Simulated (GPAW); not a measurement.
# N K-edge XANES of HfBrN (R-3m), part 3 of 3

What does one-electron theory with a core hole give for the N K edge of HfBrN (R-3m)?

GPAW 26.7.0; X-ray absorption from dipole matrix elements to empty bands, plane-wave PAW LDA.

So far. Step 5 (Spectrum with FCH, N atom 5): The hole costs E(hole) − E(ground) = 394.15 eV, and the lowest empty level of the hole cell on the spectrum's mesh lies at 6.83 eV, which puts the zero at 400.98 eV. One term is added: -7.76 eV, since the hole is spin-paired here and a spin-polarised one costs that much less in the free atom (computed apart). The photon energy is then 393.22 eV.

## Step 7: Cell without a hole, the energy reference

Level of this step: plane-wave PAW DFT, LDA, self-consistent field (GPAW).

The cell and mesh change for the next run, so it gets a reference energy of its own.

scf.py

```python
import numpy as np
from ase import Atoms
from ase.parallel import parprint, paropen
from gpaw import GPAW, PW, FermiDirac, Mixer, MixerDif, setup_paths
from gpaw.test import gen
setup_paths.insert(0, '.')
gen('N', name='nch1s', xcname='LDA', corehole=(1, 0, 0), write_xml=True)
from gpaw.mpi import world
world.barrier()

atoms = Atoms('Hf2Br2N2',
    cell=[[1.80225504, 3.1215973, 0],
     [-1.80225504, 3.1215973, 0],
     [0, -2.08106487, 10.06582497]],
    scaled_positions=[[0.79076912, 0.79076912, 0.37230736],
     [0.20923088, 0.20923088, 0.62769264],
     [0.60799852, 0.60799852, 0.82399556],
     [0.39200148, 0.39200148, 0.17600444],
     [0.86176824, 0.86176824, 0.58530472],
     [0.13823176, 0.13823176, 0.41469528]],
    pbc=True)
atoms.calc = calc = GPAW(legacy_gpaw=True, mode=PW(500, force_complex_dtype=True), xc='LDA', setups={4: 'nch1s'},
    kpts={'size': (4, 4, 4), 'gamma': True}, occupations=FermiDirac(0.02),
    charge=0, mixer=Mixer(0.1, 5, 50), maxiter=150,
    convergence={'density': 0.0001, 'eigenstates': 1e-6}, txt='scf.txt')
energy = atoms.get_potential_energy() + calc.get_reference_energy()
ef = calc.get_fermi_level()
out = dict(energy=energy, fermi=ef, forces=atoms.get_forces().tolist())
parprint(f'all-electron energy {energy:.4f} eV, Fermi level {ef:.4f} eV')
ev = np.array([[calc.get_eigenvalues(k, s) for k in range(len(calc.get_ibz_k_points()))] for s in range(calc.get_number_of_spins())])
out['homo'], out['lumo'], out['counts'] = ev[ev < ef].max(), ev[ev > ef].min(), sorted(set((ev < ef).sum((0, 2)).tolist()))
out['filled'] = (ev[:, 0] < ef).sum(1).tolist()
import json
with paropen('out.json', 'w') as f:
    json.dump(out, f)
```

Run with:

```console
$ OMP_NUM_THREADS=1 mpirun -n 4 gpaw python scf.py
```

Numbers of over 12 decimals in the logs are rounded to 6 here.

The program printed:

```text
Input parameters:
  convergence: {density: 0.0001,
                eigenstates: 1e-06}
  kpts: {gamma: True,
         size: (4, 4, 4)}
  maxiter: 150
  mixer: {backend: pulay,
          beta: 0.1,
          method: separate,
          nmaxold: 5,
          weight: 50}
  mode: {ecut: 500.0,
         force_complex_dtype: True,
         name: pw}
  occupations: {fixmagmom: False,
                name: fermi-dirac,
[...]
2s(2) :    -0.676924     1.071713
*s    :     0.323076
2p(3) :    -0.265967     0.952074
*p    :     0.734033
*d    :     0.000000
--------------------------------

Diagonalizing with gridspacing h=0.050

state   all-electron     PAW
-------------------------------
2s:      -0.676924    -0.677975
2p:      -0.265967    -0.268121
*d:                    0.048644
*f:                    0.076426
-------------------------------
all-electron energy -963898.1669 eV, Fermi level 6.4013 eV
[key lines of the parts left out:]
Converged after 16 iterations.
Dipole moment: (-0.000000, 0.000000, -0.000000) |e|*Ang
Free energy:    -48.672252
Fermi level: 6.40129
```

Run time: 16 s. Hardware: 4 MPI ranks of Arm Neoverse V1, shared host; peak memory 0.22 GiB.

## Step 8: Spectrum with FCH, N atom 5

A smaller cell brings the holes closer; here they are 3.6 Å apart.

Changed against the first core-hole run: supercell atoms from 24 to 6; the field's mesh follows (2×2×2 to 4×4×4).

xas.py

```python
import numpy as np
from ase import Atoms
from ase.parallel import parprint, paropen
from gpaw import GPAW, PW, FermiDirac, Mixer, MixerDif, setup_paths
from gpaw.test import gen
setup_paths.insert(0, '.')
gen('N', name='fch1s', xcname='LDA', corehole=(1, 0, 1), write_xml=True)
from gpaw.mpi import world
world.barrier()

atoms = Atoms('Hf2Br2N2',
    cell=[[1.80225504, 3.1215973, 0],
     [-1.80225504, 3.1215973, 0],
     [0, -2.08106487, 10.06582497]],
    scaled_positions=[[0.79076912, 0.79076912, 0.37230736],
     [0.20923088, 0.20923088, 0.62769264],
     [0.60799852, 0.60799852, 0.82399556],
     [0.39200148, 0.39200148, 0.17600444],
     [0.86176824, 0.86176824, 0.58530472],
     [0.13823176, 0.13823176, 0.41469528]],
    pbc=True)
atoms.calc = calc = GPAW(legacy_gpaw=True, mode=PW(500, force_complex_dtype=True), xc='LDA', setups={4: 'fch1s'},
    kpts={'size': (4, 4, 4), 'gamma': True}, occupations=FermiDirac(0.02),
    charge=0, mixer=Mixer(0.1, 5, 50), maxiter=150,
    convergence={'density': 0.0001, 'eigenstates': 1e-6}, txt='scf.txt')
energy = atoms.get_potential_energy() + calc.get_reference_energy()
ef = calc.get_fermi_level()
out = dict(energy=energy, fermi=ef, forces=atoms.get_forces().tolist())
parprint(f'all-electron energy {energy:.4f} eV, Fermi level {ef:.4f} eV')
ev = np.array([[calc.get_eigenvalues(k, s) for k in range(len(calc.get_ibz_k_points()))] for s in range(calc.get_number_of_spins())])
out['homo'], out['lumo'], out['counts'] = ev[ev < ef].max(), ev[ev > ef].min(), sorted(set((ev < ef).sum((0, 2)).tolist()))
out['filled'] = (ev[:, 0] < ef).sum(1).tolist()

from ase.units import Ha
from gpaw.xas import dipole_matrix_elements
nb = int(calc.get_number_of_electrons() / 2) + 80
top, nb = nb, nb + 8 + nb // 12
nscf = calc.fixed_density(kpts={'size': (5, 5, 5), 'gamma': True}, nbands=nb,
    convergence={'bands': top, 'eigenstates': 5e-3}, maxiter=60, txt='nscf.txt')
cell = atoms.cell.array
ops = [cell.T @ U.T @ np.linalg.inv(cell.T) for U in nscf.wfs.kd.symmetry.op_scc]
filled = [24]  # bands filled in the ground state, by spin
E = np.arange(-6, 34, 0.1)
fwhm = np.interp(E, [4, 25], [0.9, 3.5])
Y, X, zero, highest = 0, 0, 1e9, 1e9
for spin in range(nscf.get_number_of_spins()):
    wfs = nscf.wfs
    mine = wfs.bd.get_slice()  # this rank's bands
    A = dipole_matrix_elements(wfs.setups[4])
    eps = np.zeros((wfs.kd.nibzkpts, nb))
    d = np.zeros((3, A.shape[1], wfs.kd.nibzkpts, nb), complex)
    for kpt in wfs.kpt_u:
        if kpt.s == spin and 4 in kpt.P_ani:
            eps[kpt.k, mine] = kpt.eps_n * Ha
            d[:, :, kpt.k, mine] = (kpt.weight * wfs.nspins / 2) ** 0.5 * np.inner(A, kpt.P_ani[4])
    world.sum(eps)
    world.sum(d)
    T = np.einsum('amkn,bmkn->abkn', d, d.conj()).real
    T = sum(np.einsum('ai,ijkn,bj->abkn', R, T, R) for R in ops) / len(ops)
    empty = np.ones_like(eps, bool) & (np.arange(nb) >= filled[spin])
    zero, highest = min(zero, eps[empty].min()), min(highest, eps[:, top - 1].min())
    lines = [(eps, T, empty)] if spin == 0 else lines + [(eps, T, empty)]
for eps, T, empty in lines:
    f = np.einsum('aakn->akn', T).reshape(3, -1)
    x = eps.ravel() - zero
    w = np.interp(x, E, fwhm) / 2.35482
    g = np.exp(-0.5 * ((E[:, None] - x) / w) ** 2) / (w * (2 * np.pi) ** 0.5)
    Y = Y + (f * empty.ravel()) @ g.T
    X = X + (f * ~empty.ravel()) @ g.T
out.update(E=E.round(2).tolist(), xas=Y.tolist(), xes=X.tolist(), zero=zero, valid=highest - zero, nk=len(eps), nb=nb)
for i in range(0, len(E), 10):
    parprint(f'{E[i]:7.2f}', *(f'{v:10.3e}' for v in Y[:, i]))
import json
with paropen('out.json', 'w') as f:
    json.dump(out, f)
```

Run with:

```console
$ OMP_NUM_THREADS=1 mpirun -n 4 gpaw python xas.py
```

The program printed:

```text
Input parameters:
  convergence: {density: 0.0001,
                eigenstates: 1e-06}
  kpts: {gamma: True,
         size: (4, 4, 4)}
  maxiter: 150
  mixer: {backend: pulay,
          beta: 0.1,
          method: separate,
          nmaxold: 5,
          weight: 50}
  mode: {ecut: 500.0,
         force_complex_dtype: True,
         name: pw}
  occupations: {fixmagmom: False,
                name: fermi-dirac,
[...]
*p    :     0.074148
*d    :     0.000000
--------------------------------

Diagonalizing with gridspacing h=0.050

state   all-electron     PAW
-------------------------------
2s:      -1.332146    -1.333594
2p:      -0.925852    -0.929974
*d:                   -0.063788
*f:                   -0.013854
-------------------------------
all-electron energy -963503.7569 eV, Fermi level 6.0362 eV
[...]
32.00  6.522e-05  6.522e-05  6.531e-05
  33.00  7.121e-05  7.121e-05  7.202e-05
[key lines of the parts left out:]
Converged after 20 iterations.
Dipole moment: (-0.000000, 0.046274, 0.325813) |e|*Ang
Free energy:    -71.002478
Fermi level: 6.03615
```

Run time: 57 s. Hardware: 4 MPI ranks; peak memory 0.34 GiB; 3.8 min of CPU time.

These settings depart from the first run's and aren't meant as converged.

Against the first run the r.m.s. difference is 19 %. The highest intensity below 16 eV goes from 4.4 eV (3.01) to 4.2 eV (2.58).

```tsv
E (eV)	first run	this run
-2.0	0.00	0.00
-0.5	0.03	0.07
1.0	0.74	1.23
2.5	1.02	0.88
4.0	2.42	2.53
5.5	1.43	1.56
7.0	0.90	0.74
8.5	0.74	0.73
10.0	0.90	0.80
11.5	0.96	1.13
13.0	1.19	1.16
14.5	0.97	0.99
16.0	0.69	0.68
17.5	0.53	0.54
19.0	0.56	0.54
20.5	0.66	0.64
22.0	0.70	0.71
23.5	0.61	0.61
25.0	0.54	0.51
26.5	0.53	0.50
28.0	0.50	0.51
29.5	0.48	0.50
31.0	0.50	0.50
```

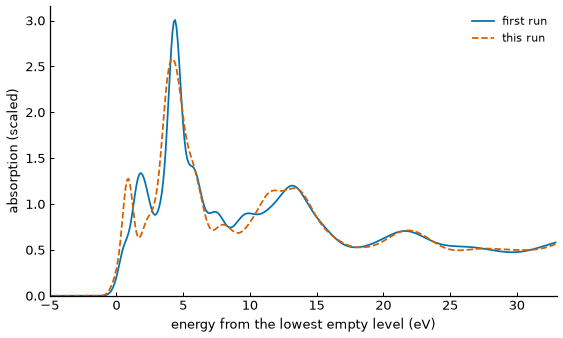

This run beside the first core-hole run.

## Step 9: What came out

| Item | Value |
| --- | --- |
| absorber and edge | N K, atom 5 of the ground-state input (counted from 1) |
| surroundings | 3 Hf at 2.12 Å and 1 Hf at 2.14 Å (distorted tetrahedral, site symmetry 3m) |
| highest intensity below 16 eV | 4.4 eV above the zero, height 3.01 |
| photon energy of the zero, with the added terms | 393.2 eV (raw 401.0 eV; LDA puts this hole about 4 eV below PBE, itself good to a few eV) |

**Reading.** The N K edge of atom 5, with 3 Hf at 2.12 Å and 1 Hf at 2.14 Å (distorted tetrahedral, site symmetry 3m), has its highest intensity of the first 16 eV at 4.4 eV above the zero, near 398 eV in photon energy (LDA puts this hole about 4 eV below PBE, itself good to a few eV), 3.0 times the mean level of the first 20 eV (Gaussian full width 0.9 eV up to 4 eV, rising linearly to 3.5 eV at 25 eV). The neutral-cell energy lies +0.5 eV from the charged-cell zero, a gap made of the charged-cell error and of where the added electron settles. A cell with holes 3.6 Å apart changes the curve by 19 % r.m.s. (16 % after the best shift). At the N K edge of atom 5 polarisation matters most near 5.8 eV, where the curves differ by 0.7 on this scale. The mesh is coarse (0.36 Å⁻¹ between points), so small maxima may be mesh ripples. The structure is a computed Materials Project entry and may be a hypothetical form.

[Banner, clock and machine lines of the logs are left out without a mark of their own.]

[Logs are printed without paths, hosts, clocks, repeated set-up lines and the standing remarks that a program may print on its own settings, such as how far it seeks lower states.]

[Hosts, paths, dates, database ids (printed as entryN), source tags and the programs' standing remarks are cut or masked in the printed files.]

[Lists of maxima count a maximum above −3 eV only where it reaches 4 % of the highest in the window and stands out from its surroundings by 2 % of it (1.5 % where it reaches 55 %); shoulders and weaker maxima are passed over, and of the rest the first, up to two pre-edge ones and the few strongest are named.]
